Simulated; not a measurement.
**A convergence test on Cs2SnBr6 (Fm-3m): k mesh of the hybrid**

How far can the k mesh of the hybrid be lowered for the gap of Cs2SnBr6 (Fm-3m)?

Program: the unnamed code. Level of theory: DFT, HSE06, plane waves, PAW. Results are calculated unless marked as measured.

### Step 1. Starting point

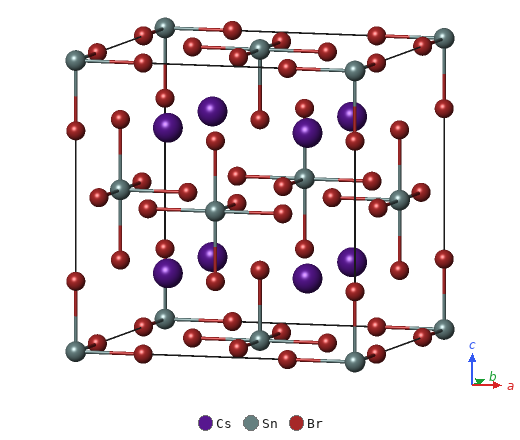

Start, viewed slightly off an axis; caesium purple, tin teal, bromine red. This picture shows the conventional cell, with its axes. Some periodic images of atoms are drawn too.

Coordinates:

```cif
data_structure
_symmetry_space_group_name_H-M 'Fm-3m'
_symmetry_Int_Tables_number 225
_cell_length_a 10.8265
_cell_length_b 10.8265
_cell_length_c 10.8265
_cell_angle_alpha 90.000
_cell_angle_beta 90.000
_cell_angle_gamma 90.000
_cell_volume 1269.01
loop_
_atom_site_label
_atom_site_type_symbol
_atom_site_symmetry_multiplicity
_atom_site_Wyckoff_symbol
_atom_site_fract_x
_atom_site_fract_y
_atom_site_fract_z
_atom_site_occupancy
Cs1 Cs 8 c 0.25000 0.25000 0.75000 1
Sn1 Sn 4 a 0.00000 0.00000 0.00000 1
Br1 Br 24 e 0.50000 0.00000 0.74148 1
```

Geometry: measured lattice cell, ions relaxed with LDA; the structure entry is the Materials Project's. The runs that relaxed it are not among those shown. Spin-orbit coupling is left out unless a step names it. The default PAW set here is soft_2. Its files were made with PBE.

### Step 2. k mesh of the hybrid: 2×2×2

File input.yaml:

```yaml
crystal:
  lattice:
    - [0.0, 5.41325, 5.41325]
    - [5.41325, 0.0, 5.41325]
    - [5.41325, 5.41325, 0.0]
  atoms:
    - { symbol: Cs, position: [0.75, 0.75, 0.75] }
    - { symbol: Cs, position: [0.25, 0.25, 0.25] }
    - { symbol: Sn, position: [0.0, 0.0, 0.0] }
    - { symbol: Br, position: [0.2414846498, 0.2414846498, 0.7585153502] }
    - { symbol: Br, position: [0.7585153502, 0.7585153502, 0.2414846498] }
    - { symbol: Br, position: [0.7585153502, 0.2414846498, 0.2414846498] }
    - { symbol: Br, position: [0.2414846498, 0.7585153502, 0.2414846498] }
    - { symbol: Br, position: [0.2414846498, 0.7585153502, 0.7585153502] }
    - { symbol: Br, position: [0.7585153502, 0.2414846498, 0.7585153502] }
kpoints:
  mp_grid: { grid: [2, 2, 2] }
  band_path:
    path:
      - [0.0, 0.0, 0.0]
      - [0.5, 0.0, 0.5]
      - [0.625, 0.25, 0.625]
      - [0.375, 0.375, 0.75]
      - [0.5, 0.5, 0.5]
      - [0.5, 0.25, 0.75]
    npoints: 1
hamiltonian:
  xc: hse06
scf:
  occupations: { method: fixed }
  n_extra_bands: 7
output:
  eigenvalues: true
```

On the command line:

```bash
$ dft run input.yaml --threads 24 --pin off --max-ram 82944MiB --backend cuda --events-out ev --progress --plain --runs-dir out --devices 1 --max-vram 78GiB
```

Numbers of over 12 decimals in the logs are rounded to 6 here.

What it wrote:

```text
scf.n_extra_bands = 7 over 37 filled bands (N_el = 74.0): the run solves 44 bands
GPUs: using 1 of 1 available (devices: 1).
Engine: dft, aarch64-unknown-linux-gnu
Pseudopotentials: kind: paw
Pseudopotential: Cs, paw, valence charge 9, recommended cutoff 420 eV (normal), Cs.paw
Pseudopotential: Sn, paw, valence charge 14, recommended cutoff 420 eV (normal), Sn.paw
Pseudopotential: Br, paw, valence charge 7, recommended cutoff 420 eV (normal), Br.paw
Functional definition: HSE06
  parameter a = 0.25
  parameter omega = 0.11/bohr
  exchange = pbe_x - a*pbe_x_sr(omega) + a*exact_x_sr(omega)
  correlation = pbe_c
davidson cushion auto → on  (no smearing: the cushion is to keep the highest requested band from converging to the state above it; pin scf.eigensolver.cushion to override)
[...]
Crystal: 9 atoms, lattice volume = 317.252 Å³
Basis set: ecut = 420 eV, 6183 PW (Γ)
Bands: 44, of which v1, the nominal top of the filled ones, is band 37 counted from 1 (36 counted from 0)
Symmetry: 48 space group operations
Space group: Fm-3m (ITA 225), of the structure as read, at distance tolerance 6.8e-5 Å
k-points: 3 of 8
Non-local potential: Cs, projectors of the file, l = 0: 3, l = 1: 2, l = 2: 2, l = 3: 2
Non-local potential: Sn, projectors of the file, l = 0: 2, l = 1: 2, l = 2: 2, l = 3: 2
Non-local potential: Br, projectors of the file, l = 0: 2, l = 1: 2, l = 2: 2
PAW form: soft (Blöchl's): semilocal exchange-correlation on the pseudo side does not see the compensation charge
PAW frozen core: Cs, regenerated for the run's functional, and the local potential with it (the file was generated under x = pbe(κ = 0.804, μ = 0.219515), c = pbe(β = 0.066725))
PAW frozen core: Sn, regenerated for the run's functional, and the local potential with it (the file was generated under x = pbe(κ = 0.804, μ = 0.219515), c = pbe(β = 0.066725))
PAW frozen core: Br, regenerated for the run's functional, and the local potential with it (the file was generated under x = pbe(κ = 0.804, μ = 0.219515), c = pbe(β = 0.066725))
PAW one-centre angular grid: Cs, 194 points (default); XC on 96 Gauss nodes
PAW one-centre angular grid: Sn, 590 points (default); XC on 64 Gauss nodes
PAW one-centre angular grid: Br, 110 points (default); XC on 64 Gauss nodes
Initial density: superposition of atomic densities (neutral atoms: chi_scale 0, normalization atom), corrected by the library's trained network
Initial wavefunctions: pseudopotential atomic-orbital guess
[...]
Functional: x = pbe(κ = 0.804, μ = 0.219515), c = pbe(β = 0.066725), warm-up for x = pbe(κ = 0.804, μ = 0.219515) + 0.25 (exact − pbe) at short range (hse, ω = 0.207870 Å⁻¹), c = pbe(β = 0.066725); HSE06 as pw.x's `hse` composes it (authors' and Libxc's form: `xc: wpbeh`)
SCF iter   1: F=—  HF=-34075.923045 eV  |F-HF|=—  |Δ(HF+E_count)|=         —  Δρ=1.15e-3  dr2=5.26e-3  ethr=1.77e-3  ⟨swp⟩=19.3  Hψ=655  notcnv=1
preconditioner: auto → none  [insulator: Δε(μ)=1.400 eV  Ē_g=10.573 eV  n_scr=58 (ndim 8)  ℏωp=16.1 eV  f_vac=0.023]
SCF iter   2: F=—  HF=-34075.926908 eV  |F-HF|=—  |Δ(HF+E_count)|=   3.86e-3  Δρ=4.07e-4  dr2=1.03e-3  ethr=7.11e-6  ⟨swp⟩=7.7  Hψ=547  notcnv=0  defer=2
[...]
SCF iter   4: F=-34075.926926 eV  HF=-34075.926914 eV  |F-HF|=1.19e-5  |Δ(HF+E_count)|=   2.27e-5  Δρ=1.09e-4  dr2=3.57e-5  ethr=3.27e-7  ⟨swp⟩=4.3  Hψ=330  notcnv=0  defer=2
SCF 1 stopped early in 4 iterations: F = -34075.926926 eV  dr2 = 3.57e-5
  greatest PAW one-centre occupation: 0.993 electrons in one spin orbital (limit 2), on the Sn atom at site 2 (counted from 0), in its partial waves of l = 2
[...]
Exchange kernel: α = 0.2500, screened, ω = 0.2079 Å⁻¹, Wigner–Seitz truncation, v(0) = 1019.9205 eV·Å³, q-mesh 2×2×2, nearest image of the exchange supercell L = 15.31 Å, pair-density grid 27×27×27, without the augmentation charges, whose exchange is taken in its separable form by FFT convolution over the k-point mesh (sized by the pseudopotential files, 45×45×45 at the most), smooth part of the exact exchange by density-matrix convolution in up to 2.15 GiB of GPU memory as planned if the GPU has room (build and FFT work areas not counted)
Frozen-core exchange: fock
SCF iter   1: F=—  HF=-34101.730664 eV  |F-HF|=—  |Δ(HF+E_count)|=         —  Δρ=3.87e-3  dr2=4.45e-2  ethr=4.82e-7  ⟨swp⟩=11.3  Hψ=858  notcnv=0
preconditioner: auto → none  [insulator: Δε(μ)=2.508 eV  Ē_g=12.136 eV  n_scr=58 (ndim 8)  ℏωp=16.1 eV  f_vac=0.023]
SCF iter   2: F=—  HF=-34101.719324 eV  |F-HF|=—  |Δ(HF+E_count)|=   1.13e-2  Δρ=1.73e-3  dr2=1.30e-2  ethr=4.82e-7  ⟨swp⟩=7.0  Hψ=544  notcnv=0
[...]
SCF iter   7: F=-34101.731672 eV  HF=-34101.731672 eV  |F-HF|=1.99e-8  |Δ(HF+E_count)|=   7.49e-6  Δρ=1.06e-5  dr2=4.41e-7  ethr=1.23e-8  ⟨swp⟩=4.7  Hψ=382  notcnv=0
SCF 2 stopped early in 7 iterations: F = -34101.731672 eV  dr2 = 4.41e-7
hybrid outer 1: dexx = +1.878e-2 eV, tail = 8.15e-5 eV
[...]
Exchange kernel: α = 0.2500, screened, ω = 0.2079 Å⁻¹, Wigner–Seitz truncation, v(0) = 1019.9205 eV·Å³, q-mesh 2×2×2, nearest image of the exchange supercell L = 15.31 Å, pair-density grid 27×27×27, without the augmentation charges, whose exchange is taken in its separable form by FFT convolution over the k-point mesh (sized by the pseudopotential files, 45×45×45 at the most), smooth part of the exact exchange by density-matrix convolution in up to 2.15 GiB of GPU memory as planned if the GPU has room (build and FFT work areas not counted)
Frozen-core exchange: fock
SCF iter   1: F=—  HF=-34101.732992 eV  |F-HF|=—  |Δ(HF+E_count)|=         —  Δρ=2.92e-5  dr2=1.03e-6  ethr=5.51e-7  ⟨swp⟩=4.0  Hψ=341  notcnv=0
[...]
SCF iter   2: F=—  HF=-34101.732993 eV  |F-HF|=—  |Δ(HF+E_count)|=   1.39e-6  Δρ=1.35e-5  dr2=3.39e-7  ethr=1.33e-9  ⟨swp⟩=5.3  Hψ=529  notcnv=0
iter 3 solved again at ethr=2.63e-11 eV; its pass at ethr=4.01e-10 eV (dr2=1.95e-8 eV) is discarded
SCF iter   3: F=-34101.732993 eV  HF=-34101.732993 eV  |F-HF|=8.42e-9  |Δ(HF+E_count)|=   9.49e-8  Δρ=2.61e-6  dr2=5.88e-8  ethr=2.63e-11  ⟨swp⟩=2.7  Hψ=707  notcnv=0
SCF 3 converged in 3 iterations: F = -34101.732993 eV  dr2 = 5.88e-8
hybrid outer 2: dexx = +8.421e-7 eV, tail = 1.44e-7 eV, Δε = 3.67e-3 eV (about 1.75e-4 eV left of the loop's levels)
the search or the solves at the SCF's close seem to have found levels that the self-consistency loop had missed (the run counts 1). By its estimate they hold under 1e-12 electrons; where the run keeps them, the occupations were computed again with them
[...]
NSCF: frozen V_eff on 6 k-points
hybrid SCF converged: 2 outer / 10 inner (+4 warm-up), last move |dexx| = 8.42e-7 eV, tail = 1.44e-7 eV
Stability not checked: this state was not tested for a lower state beside it, because the functional holds exact exchange (a hybrid, or Hartree-Fock), whose exchange loop this test does not read (fock_operator; see scf.lower_state_search)
Free energy (F): -34101.732994 eV
Frozen-core exchange: fock
Harris-Foulkes:  -34101.732994 eV  (|F-HF|=8.42e-9)
Internal energy: -34101.732994 eV  (E = F + TS)
E sigma→0 (E₀):  -34101.732994 eV
Fermi energy:    2.060742 eV
--- Per-component energies (eV) ---
  E_band       = -466.375880
  E_kinetic    = 1272.124758
  E_local      = -3583.588939  (includes V_loc(G=0)·N_el)
  E_nonlocal   = 449.863417
  E_hartree    = 1473.981051
  E_xc         = -1828.767483
  E_vxc        = -778.048163  (∫ρ·V_xc dr)
  E_exx        = -148.420554  (= α·E_x^exact, valence–valence)
  E_paw        = -28122.794014  (= ΣΔE_a)
  E_vpaw       = -477.841065  (= ΣTr[D̂ρ^β])
  E_aug_tail   = -0.000004  (compensation charges beyond the density's cutoff)
  E_ewald      = -3611.895190
  E_core_change = -2.236035  (= ΣΔE_core)
  E_smearing   = -0.000000  (= −TS)
  E_closure    = -0.000000  (closes the sum)
  Σ components = -34101.732994   (vs F -34101.732994, Δ=0.00e0)
--- Band table (eV) ---
  k-point 0: bands = [... 33 lower, 1.6769, 2.0607, 2.0607, 2.0607, 4.5480, 8.4414, 8.5757, 8.5757, ... 3 higher]
  k-point 1: bands = [... 33 lower, 1.6257, 1.7570, 1.8447, 1.8447, 5.5127, 8.2335, 9.7262, 9.8777, ... 3 higher]
  k-point 2: bands = [... 33 lower, 1.4091, 1.4091, 1.5406, 2.0399, 5.7990, 9.4477, 9.4477, 9.7761, ... 3 higher]
```

Wall time 4.8 s (1 × NVIDIA GB200 (shared by 2 runs) with 24 threads of Arm Neoverse V2, shared host); peak memory 1.3 GiB.

The column dr2 measures how far the density is from self-consistency, as an energy; F and HF (Harris–Foulkes) agree once it is small.

This step gave:

- gap: 2.487 eV
- valence top at: Γ
- conduction bottom at: Γ
- least direct gap: 2.487 eV
- exact-exchange fraction: 0.25

The gap is direct, at Γ.

### Step 3. k mesh of the hybrid: 4×4×4

Changes to input.yaml since step 2:

```diff
@@ -16,3 +16,3 @@
 kpoints:
-  mp_grid: { grid: [2, 2, 2] }
+  mp_grid: { grid: [4, 4, 4] }
   band_path:
```

What it wrote:

```text
[...]
GPUs: using 1 of 1 available (devices: 1).
[...]
Crystal: 9 atoms, lattice volume = 317.252 Å³
Basis set: ecut = 420 eV, 6183 PW (Γ)
Bands: 44, of which v1, the nominal top of the filled ones, is band 37 counted from 1 (36 counted from 0)
Symmetry: 48 space group operations
[...]
k-points: 8 of 64
[...]
E sigma→0 (E₀):  -34101.810982 eV
Fermi energy:    2.052886 eV
[...]
--- Band table (eV; the first three rows and the last of 8) ---
  k-point 0: bands = [... 33 lower, 1.6712, 2.0529, 2.0529, 2.0529, 4.5355, 8.4355, 8.5677, 8.5677, ... 3 higher]
  k-point 1: bands = [... 33 lower, 1.6644, 1.9043, 1.9043, 1.9336, 5.0254, 8.4565, 9.0051, 9.1690, ... 3 higher]
  k-point 2: bands = [... 33 lower, 1.6185, 1.7484, 1.8378, 1.8378, 5.5050, 8.2248, 9.7210, 9.8722, ... 3 higher]
  k-point 7: bands = [... 33 lower, 1.4099, 1.5219, 1.7336, 1.7336, 5.8108, 9.2875, 9.7120, 9.7120, ... 3 higher]
[key lines of the parts left out:]
Free energy (F): -34101.810982 eV
```

Elapsed: 8.5 s, on 1 × NVIDIA GB200 (shared by 2 runs) with 24 threads; peak memory 1.9 GiB; 93 s of CPU time.

Numbers from this step:

- gap: 2.483 eV
- valence top at: Γ
- conduction bottom at: Γ
- least direct gap: 2.483 eV

The gap is 2.483 eV, −0.005 eV from the run before at this level.

### Step 4. The series

Differences are against the last row; a negative gap means that bands overlap, and a run with a band path holds that path's time. Times are wall times on 1 × NVIDIA GB200 (shared by 2 runs) with 24 threads of Arm Neoverse V2, shared host, good to a factor of about two.

```
k mesh of the hybrid  gap (eV)  direct gap (eV)  gap error (eV)  energy error (meV/atom)  irreducible k   time
               2×2×2     2.487            2.487          +0.005                     +8.7              3  4.8 s
               4×4×4     2.483            2.483          +0.000                     +0.0              8  8.5 s
```

### Step 5. Summary of results

```json
{"2×2×2": "2.487 eV", "4×4×4": "2.483 eV"}
```

In words: The gap holds to 0.02 eV from 2×2×2 on, the cheapest setting tried. At 2×2×2 the gap is off by +0.005 eV and the energy by +9 meV/atom. The gap is read over the mesh and added points near the edges, so meshes differ mainly through the density and, for a hybrid, the exchange operator.

[Paths, hosts, dates, memory and timing lines, banners, echoed tables and standing remarks are left out of the program output.]

[Logs are printed without paths, hosts, clocks, repeated set-up lines and the standing remarks that a program may print on its own settings, such as how far it seeks lower states.]

[Runs of the session that timed out or met a known fault of the program may be left out.]

[Cells called generated may have been cut or substituted from an entry of the Crystallography Open Database or the Materials Project.]

[Hosts, paths, dates, database ids (printed as entryN), source tags and the programs' standing remarks are cut or masked in the printed files.]
